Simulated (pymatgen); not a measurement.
# MnBr₂: X-ray and neutron lines compared

MnBr₂ in the trigonal space group R3̄m; a = 3.874 Å and c = 19.810 Å (computed by DFT). The two patterns below are simulations from the same structure, for Ag Kα radiation (0.5609 Å) and neutrons of 2.52 Å (without magnetic scattering). The axis Q = 4π sin θ/λ doesn’t depend on the wavelength, so lines of the same planes stand at the same place.

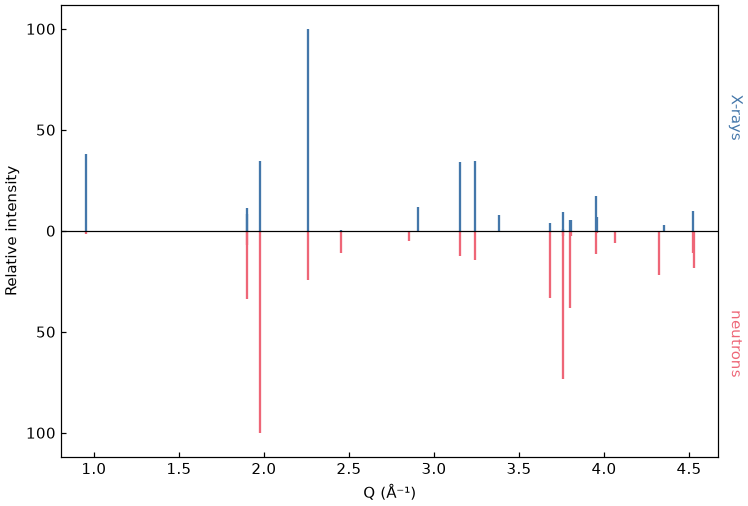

In the range that both cover, (104) (d = 2.778 Å) is the strongest line with X-rays and (012) (d = 3.178 Å) with neutrons. (012) goes from 35 % with X-rays to 100 % with neutrons. (104) goes from 100 % with X-rays to 24 % with neutrons. X-rays scatter from electrons, so Br with 35 of them outweighs Mn with 25, and the atoms' scattering falls off towards high Q. Neutrons scatter from nuclei, without such a fall-off, and with scattering lengths that have nothing to do with the number of electrons: 6.8 fm for Br and −3.7 fm for Mn. The negative sign of Mn means a phase opposite to that of the other nuclei. The X-ray pattern was computed with a B factor of 1.3 Å², the neutron pattern with the atoms at rest. Both patterns are scaled to their strongest line in the range shown; lines under about 1 % are missing. The run says nothing on whether this crystal structure is the stable one.

Wall times of the underlying runs (pymatgen, MnBr2), all on 1 thread of Arm Neoverse V2, shared host:

| run | wall time |
| --- | --- |
| X-ray powder pattern | 1.3 s |
| neutron powder pattern | 1.4 s |
